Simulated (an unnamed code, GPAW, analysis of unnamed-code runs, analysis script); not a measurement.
## LiBr (Fm-3m):V_Br, transition levels from a 54-atom cell (GPAW)

Aim: transition levels and formation energies of V_Br in LiBr (Fm-3m), from a cell of 54 host atoms with 1 Br taken out.

Calculated with GPAW 26.7.0; GPAW plane-wave PAW DFT, PBEsol.

## Step 1: Set-up

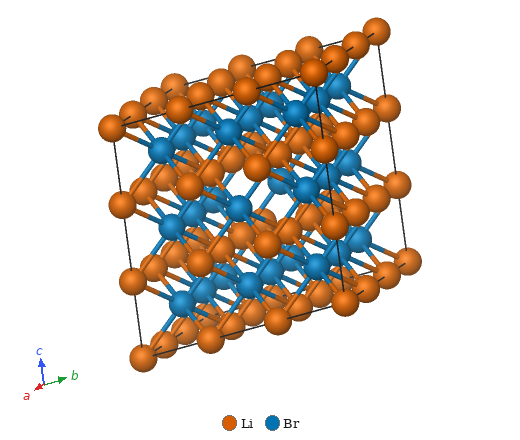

The starting structure, seen slightly off an axis (lithium orange, bromine blue). Bonds to atoms that aren't drawn are left out. Some periodic images of atoms are drawn too.

The cell holds 53 atoms: 27 Li and 26 Br. Cell: a = 11.481 Å, b = 11.481 Å, c = 11.481 Å, α = 60.0°, β = 60.0°, γ = 60.0°. It derives from LiBr (space group Fm-3m). Nearest the centre at fractional (0.500, 0.500, 0.500): Li28 at 2.71 Å, Li32 at 2.71 Å, Li44 at 2.71 Å, Li34 at 2.71 Å, Li50 at 2.71 Å, Li46 at 2.71 Å, Br29 at 3.83 Å, Br45 at 3.83 Å.

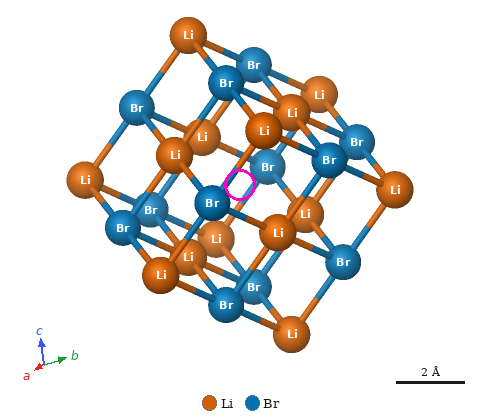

The atoms within 5 Å of the centre. A ring marks the centre wherever it is empty.

Structure file:

```xyz
53
Lattice="0.0000 8.1180 8.1180 8.1180 0.0000 8.1180 8.1180 8.1180 0.0000" Properties=species:S:1:pos:R:3 pbc="T T T"
Li    0.0000    0.0000    0.0000
Br    2.7060    2.7060    2.7060
Li    2.7060    2.7060    0.0000
Br    5.4120    5.4120    2.7060
Li    5.4120    5.4120    0.0000
Br    8.1180    8.1180    2.7060
Li    2.7060    0.0000    2.7060
Br    5.4120    2.7060    5.4120
Li    5.4120    2.7060    2.7060
Br    8.1180    5.4120    5.4120
Li    8.1180    5.4120    2.7060
Br   10.8239    8.1180    5.4120
Li    5.4120    0.0000    5.4120
Br    8.1180    2.7060    8.1180
Li    8.1180    2.7060    5.4120
Br   10.8239    5.4120    8.1180
Li   10.8239    5.4120    5.4120
Br   13.5299    8.1180    8.1180
Li    0.0000    2.7060    2.7060
Br    2.7060    5.4120    5.4120
Li    2.7060    5.4120    2.7060
Br    5.4120    8.1180    5.4120
Li    5.4120    8.1180    2.7060
Br    8.1180   10.8239    5.4120
Li    2.7060    2.7060    5.4120
Br    5.4120    5.4120    8.1180
Li    5.4120    5.4120    5.4120
Li    8.1180    8.1180    5.4120
Br   10.8239   10.8239    8.1180
Li    5.4120    2.7060    8.1180
Br    8.1180    5.4120   10.8239
Li    8.1180    5.4120    8.1180
Br   10.8239    8.1180   10.8239
Li   10.8239    8.1180    8.1180
Br   13.5299   10.8239   10.8239
Li    0.0000    5.4120    5.4120
Br    2.7060    8.1180    8.1180
Li    2.7060    8.1180    5.4120
Br    5.4120   10.8239    8.1180
Li    5.4120   10.8239    5.4120
Br    8.1180   13.5299    8.1180
Li    2.7060    5.4120    8.1180
Br    5.4120    8.1180   10.8239
Li    5.4120    8.1180    8.1180
Br    8.1180   10.8239   10.8239
Li    8.1180   10.8239    8.1180
Br   10.8239   13.5299   10.8239
Li    5.4120    5.4120   10.8239
Br    8.1180    8.1180   13.5299
Li    8.1180    8.1180   10.8239
Br   10.8239   10.8239   13.5299
Li   10.8239   10.8239   10.8239
Br   13.5299   13.5299   13.5299
```

The host's dielectric constants go in as inputs: 3.56 for the electrons alone, 12.63 with the ions, computed on the host (DFPT, PBEsol (unnamed code)).

The cell's shortest repeat is 11.5 Å.

## Step 2: GPAW: the charge states

Each charge needs its own total energy at its own relaxed structure. GPAW starts from the structures that the unnamed code relaxed in the same cell. A uniform background keeps charged cells neutral.

Method: GPAW plane-wave PAW DFT, PBEsol. One state in full; the table below says how the others differ.

run.py reads:

```python
import numpy as np
from ase.io import read, write
from ase.parallel import parprint, world
from gpaw import GPAW, PW
from gpaw import setup_paths
from ase.optimize import BFGS

setup_paths.insert(0, '.')
atoms = read('POSCAR')
calc = GPAW(mode=PW(550),
            xc='PBEsol',
            kpts=[[0.25, 0.25, 0.25]],
            charge=-1,
            occupations={'name': 'fermi-dirac', 'width': 0.001},
            nbands=113,
            convergence={'density': 1e-05, 'forces': 0.001},
            maxiter=150,
            symmetry='off',
            txt='gpaw.txt')
atoms.calc = calc
opt = BFGS(atoms, trajectory='relax.traj', logfile='-')
done = opt.run(fmax=0.02, steps=80)
parprint('Converged:', done)
energy = atoms.get_potential_energy()
forces = atoms.get_forces()
parprint(f'Energy: {energy:.6f} eV, largest force {np.linalg.norm(forces, axis=1).max():.4f} eV/A')
calc.write('gs.gpw')
write('final.xyz', atoms)
for s in range(calc.get_number_of_spins()):
    parprint('Levels (eV), spin', s, calc.get_eigenvalues(kpt=0, spin=s)[-16:].round(3))
field = calc.get_electrostatic_potential()
if world.rank == 0:
    np.save('potential.npy', field)
field = calc.get_pseudo_density()
if world.rank == 0:
    np.save('density.npy', field)
```

POSCAR reads:

```
Li Br Li Br Li Br Li Br Li Br Li Br Li Br Li Br Li Br Li Br Li Br Li Br Li Br Li Br Li Br Li Br Li Br Li Br Li Br Li Br Li Br Li Br Li Br Li Br Li Br Li Br
 1.0000000000000000
     0.0000000000000000    8.1179540481299082    8.1179540481299082
     8.1179540481299082    0.0000000000000000    8.1179540481299082
     8.1179540481299082    8.1179540481299082    0.0000000000000000
 Li  Br  Li  Br  Li  Br  Li  Br  Li  Br  Li  Br  Li  Br  Li  Br  Li  Br  Li  Br  Li  Br  Li  Br  Li  Br  Li  Br  Li  Br  Li  Br  Li  Br  Li  Br  Li  Br  Li  Br  Li  Br  Li  Br  Li  Br  Li  Br  Li  Br  Li  Br 
   1   1   1   1   1   1   1   1   1   1   1   1   1   1   1   1   1   1   1   1   1   1   1   1   1   1   2   1   1   1   1   1   1   1   1   1   1   1   1   1   1   1   1   1   1   1   1   1   1   1   1   1
Direct
 -0.0004005083675402  0.0007345605524671  0.0001311283778874
  0.1666725832757717  0.1677868463933977  0.1671742170767184
[... 9 atom lines left out ...]
  0.1662871381447124  0.5007717212680201  0.8334076197542369
[... 9 atom lines left out ...]
  0.4994960579290575  0.1671239033362557  0.4999744581319089
[... 1 atom line left out ...]
  0.4995976642855166  0.1673245877758002  0.8334998646064291
[... 1 atom line left out ...]
  0.4994960039139625  0.5005592900537338  0.1665234963260684
[... 1 atom line left out ...]
  0.3588627338293642  0.3598984658327242  0.6407721731303356
[... 3 atom lines left out ...]
  0.3587889252187279  0.6413841895421288  0.3592826304165809
[... 1 atom line left out ...]
  0.3595509127943752  0.6409234142039761  0.6403643742782166
[... 4 atom lines left out ...]
  0.8330129691006996  0.1673762655326983  0.5000639833634559
[... 3 atom lines left out ...]
  0.8329689719550866  0.5007013992487148  0.1667499031349779
  0.6400060909562094  0.3602752091605627  0.3596849688019660
[... 1 atom line left out ...]
  0.6405898207288900  0.3597869627435037  0.6410696928017646
[... 3 atom lines left out ...]
  0.6404246140036671  0.6414579775650682  0.3593749464731904
[... 2 atom lines left out ...]
  0.8325834140750268  0.8336700123879331  0.8330209954629165
```

Started as:

```bash
$ gpaw-setup -f PBEsol Br Li
$ OMP_NUM_THREADS=1 mpirun -n 4 gpaw python run.py > stdout
```

What it wrote:

```text
[shortened: banners, details of potentials and solvers, and blank lines are left out]
Input parameters:
  mode=PW(ecut=550.0),
  charge=-1,
  convergence={'density': 1e-05, 'forces': 0.001},
  kpts=KPoints(kpts=array([[0.25, 0.25, 0.25]])),
  maxiter=150,
  nbands=113,
  occupations=Occupations(name='fermi-dirac', width=0.001),
  symmetry=Symmetry(point_group=False, time_reversal=False),
  xc=XC(name='PBEsol')
Atoms  # Å, Bohr magnetons
|    | symbol |         x |         y |         z |    initial magnetic moments |
|  0 |     Li |  0.007028 | -0.002187 |  0.002712 | ( 0.0000,  0.0000,  0.0000) |
[...]
Unit cell  # Å
| periodic |        x |        y |        z |   lengths |    angles |
|      yes | 0.000000 | 8.117954 | 8.117954 | 11.480521 | 60.000000 |
|      yes | 8.117954 | 0.000000 | 8.117954 | 11.480521 | 60.000000 |
|      yes | 8.117954 | 8.117954 | 0.000000 | 11.480521 | 60.000000 |
Number of symmetries: 1
|   | kind |            matrix            |
| 0 |  E   |  1, 0, 0,  0, 1, 0,  0, 0, 1 |
BZ-sampling:
  Number of BZ points: 1
  Number of IBZ points: 1
K-points  # in reciprocal-cell coordinates
|   |                                coordinates |     weight |
| 0 | (  0.25000000,   0.25000000,   0.25000000) | 1.00000000 |
Plane wave coefficients: 31344
Cutoff: 550.0 eV
Spin-components: 1 (collinear spins)
Bands:           113
Projectors:      265
Spin-degeneracy: 2
Datatype:        complex128
Density:
  Valence electrons: 209.0
  Components: 1
  Grid points: [63 63 63]
  Charge: -1.0  # |e|
Potential:
  Grid points: [63 63 63]
species:
  Li:
    valence: 1
[...]
|    p |        |      19.355 |    1.111 |
    |    d |        |       0.000 |    1.111 |
    Using partial waves for Br as LCAO basis
Reference energy: -1847667.239231  # eV
eigensolver:
  Converge bands: occupied
  niter=2
density mixing:
  MSR1-Mixer
  Pratt-step length: 0.05
  Old densities: 10
  SVD Regularization: 0.005
  Good broyden scale: 1.0
  Trust region scale: 1.0
  Backstep threshold: 4.0
  History deletion threshold: 6.0
  Fourier metric: weight=20.0, sigma=0.015
occupation numbers:
  Fermi-Dirac:
    width: 0.0010  # eV
poisson solver:
  ecut: 4400.0  # eV
  uniform background charge: -1.0  # electrons
xc functional:
Initialization done in: 7.027 s
convergence criteria:
maximum number of iterations: 150
SCF iterations
|iter     | |      energy | eigst |  dens |force |
|iter:   1| | -175.407031 | -1.02 |       |      |
|iter:   2| | -175.340804 | -2.60 | -1.37 |      |
|iter:   3| | -175.164177 | -2.52 | -1.40 |      |
|iter:   4| | -175.124180 | -3.12 | -1.83 |      |
[...]
|iter:   9| | -175.124406c| -7.98c| -4.31 |      |
|iter:  10| | -175.124406c| -8.03c| -4.80 |      |
|iter:  11| | -175.124406c| -8.67c| -5.38c|      |
|iter:  12| | -175.124406c| -9.42c| -5.96c|-3.92c|
Converged in 12 steps
[...]
Energy contributions relative to reference atoms: (reference = -1847667.239231)
Energy contributions:
  Kinetic:         273.751943
  Coulomb:        -262.198184
  Zero:             -0.246187
  External:          0.000000
  Xc:             -186.431978
  Entropy:          -0.000000
[...]
Free energy:    -175.124406
  Extrapolated:   -175.124406
[...]
Fermi level: 4.734
[...]
| band index |      eig [eV] | occ [0-2] |
|          0 |       -12.632 |     2.000 |
[...]
Gap: 2.035 eV
[...]
Forces  # eV/Ang
|        x |        y |        z |
| -0.00024 | -0.00022 | -0.00024 |  # Li   0
[key lines of the parts left out:]
dipole moment: (-63.757735, 1.074917, -7.922805)  # |e|*Ang
```

Elapsed: 2 min, on 4 MPI ranks of Arm Neoverse N1, shared host; peak memory 1.8 GiB.

The runs, on 4 MPI ranks of Arm Neoverse N1, shared host:

| charge | moment held (μB) | k-points | occupations | outcome | force calls | largest force component (eV/Å) | time |
| --- | --- | --- | --- | --- | --- | --- | --- |
| −1 | no spin | one point at (¼, ¼, ¼) | 0.001 eV wide | converged | 1 | 0.013 | 2 min |
| 0 | 1 | one point at (¼, ¼, ¼) | 0.001 eV wide | converged | 1 | 0.014 | 3.9 min |
| −1 | no spin | 2×2×2 shifted by half a step | 0.001 eV wide | converged | 1 | 0.055 | 16 min |
| +1 | no spin | one point at (¼, ¼, ¼) | 0.001 eV wide | converged | 1 | 0.0087 | 1.8 min |
| +1 | no spin | 2×2×2 shifted by half a step | 0.001 eV wide | converged | 1 | 0.016 | 19 min |
| 0 | 1 | 2×2×2 shifted by half a step | 0.001 eV wide | converged | 1 | 0.047 | 48 min |

## Step 3: Corrections and levels

A charged cell interacts with its periodic copies and the background. The energy of a point charge, screened by the host's static dielectric constant, removes the leading part. The potential at far atoms (Gaussian weight of 0.7 Å), less the host's and less the model's, gives a shift, which enters times the charge.

The host is the defect-free supercell at the same k-points; band edges come from the unit cell, dense mesh. Chemical potentials: Br (solid Br2 (Cmce)) and Li (bcc), in the same program.

GPAW, by state, in eV:

```csv
charge,moment (μB),"energy over the host, electrons at the valence top",point-charge term,shift at far sites,its spread,correction
−1,0,9.492,0.161,-0.203,0.050,0.364
0,1,5.825,0.000,-0.210,0.006,0.000
+1,0,2.037,0.161,-0.197,0.036,-0.036
```

Potentials at atomic sites for charge −1, some of the atoms:

```csv
atom,"distance from the model charge, at the starting site (Å)",potential less the host's (eV),point-charge model (eV)
Li44,2.273,0.327,0.191
Li46,2.287,0.323,0.188
Br39,3.821,-0.214,0.010
Br22,3.825,-0.200,0.010
Br31,3.831,-0.214,0.009
Br16,3.833,-0.213,0.009
Li40,4.652,-0.312,-0.028
Li27,4.658,-0.307,-0.028
Li21,4.665,-0.311,-0.028
Br41,5.414,-0.097,-0.054
Br49,5.420,-0.097,-0.054
Li38,6.054,-0.245,-0.051
Li42,6.056,-0.246,-0.051
Li23,6.057,-0.245,-0.051
Li13,6.060,-0.252,-0.051
Br20,6.622,-0.289,-0.054
Br2,6.623,-0.298,-0.054
Br8,6.627,-0.290,-0.054
```

Levels between the charges obtained, the lowest state of each, in eV from the valence top:

```
 level  corrected  uncorrected
(+1/0)      3.824        3.788
(0/−1)      4.031        3.667
```

Limit set by the element alone; other compounds of these elements are not counted. Chemical potentials from the elements' reference states: Br 0.00 eV, Li -3.14 eV. Formation energies (Br-rich), with the Fermi level at the valence top and at the conduction bottom (gap 4.98 eV):

```csv
charge,at valence top (eV),at conduction bottom (eV),correction included (eV)
+1,0.19,5.17,-0.04
0,4.01,4.01,0.00
−1,8.05,3.06,0.36
```

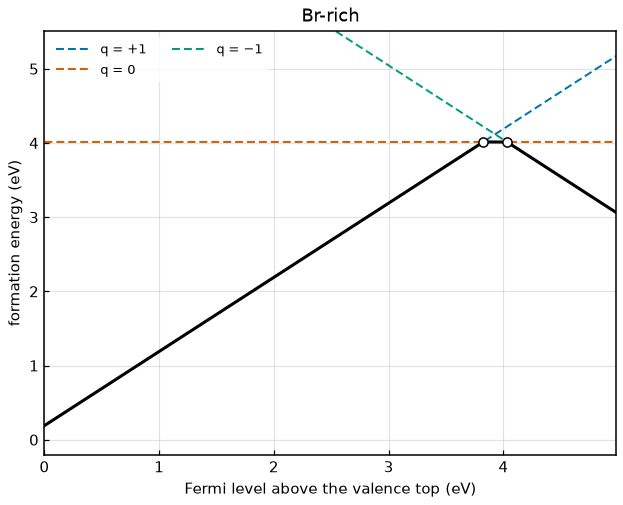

Formation energy against Fermi level; the thick line follows the lowest charge state and circles mark the transition levels.

Limit set by the element alone; other compounds of these elements are not counted. Chemical potentials from the elements' reference states: Li 0.00 eV, Br -3.14 eV. Formation energy by charge state (Li-rich; gap 4.98 eV):

| charge | at valence top (eV) | at conduction bottom (eV) | correction included (eV) |
| --- | --- | --- | --- |
| +1 | -2.95 | 2.03 | -0.04 |
| 0 | 0.87 | 0.87 | 0.00 |
| −1 | 4.90 | -0.08 | 0.36 |

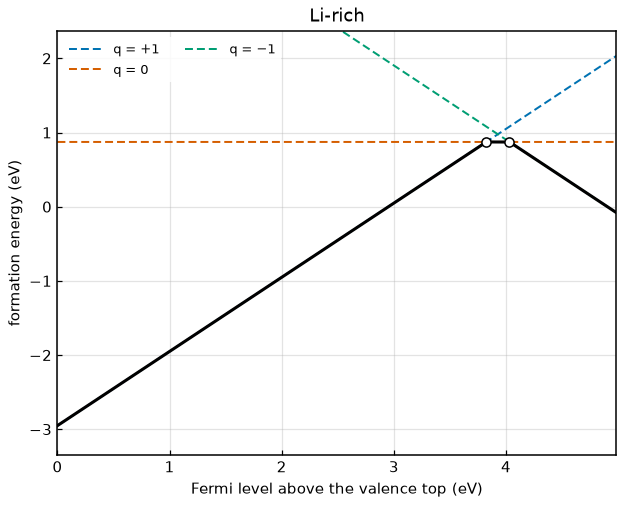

Formation energy against Fermi level; the thick line follows the lowest charge state and circles mark the transition levels.

## Step 4: Results

```
gap of the host                                                                                             : 4.98 eV
level (plus 1/0)                                                                                            : 3.82 eV above the valence top
level (0/minus 1)                                                                                           : 4.03 eV above the valence top
formation energy at charge plus 1, Fermi level at the valence top, the exchanged atoms from their elements  : 0.19 eV
formation energy at charge 0, Fermi level at the valence top, the exchanged atoms from their elements       : 4.01 eV
formation energy at charge minus 1, Fermi level at the valence top, the exchanged atoms from their elements : 8.05 eV
```

With GPAW, V_Br has (+1/0) at 3.82 and (0/−1) at 4.03 eV above the valence top, in a gap of 4.98 eV (charges −1 to +1 were run). The largest correction, 0.364 eV at charge −1, is 0.161 eV from the point charge and 0.203 eV from the shift. At the relaxations' single k-point the defect-free supercell missed the unit cell's energy by 0.02 eV an atom, so the energies were taken again on a 2×2×2 mesh, where forces reach 0.06 eV/Å: the structures are not quite minima there. Under Li-rich conditions the lowest formation energy of the charges run is negative for Fermi levels from 0.00 to 2.95 eV and from 4.91 to 4.98 eV. What this leaves open: PBEsol makes the gap too small and tends to spread out bound carriers.

[Logs are printed without paths, hosts, clocks, repeated set-up lines and the standing remarks that a program may print on its own settings, such as how far it seeks lower states.]

[Hosts, paths, dates, database ids (printed as entryN), source tags and the programs' standing remarks are cut or masked in the printed files.]

[Where a table of states has a column of steps, it counts the stored structures, which are thinned; the runs took as many ionic steps or more.]

[For some hosts the program warned that the k-mesh of the response run may be too coarse for force constants and the static dielectric constant; such warnings are not shown here.]
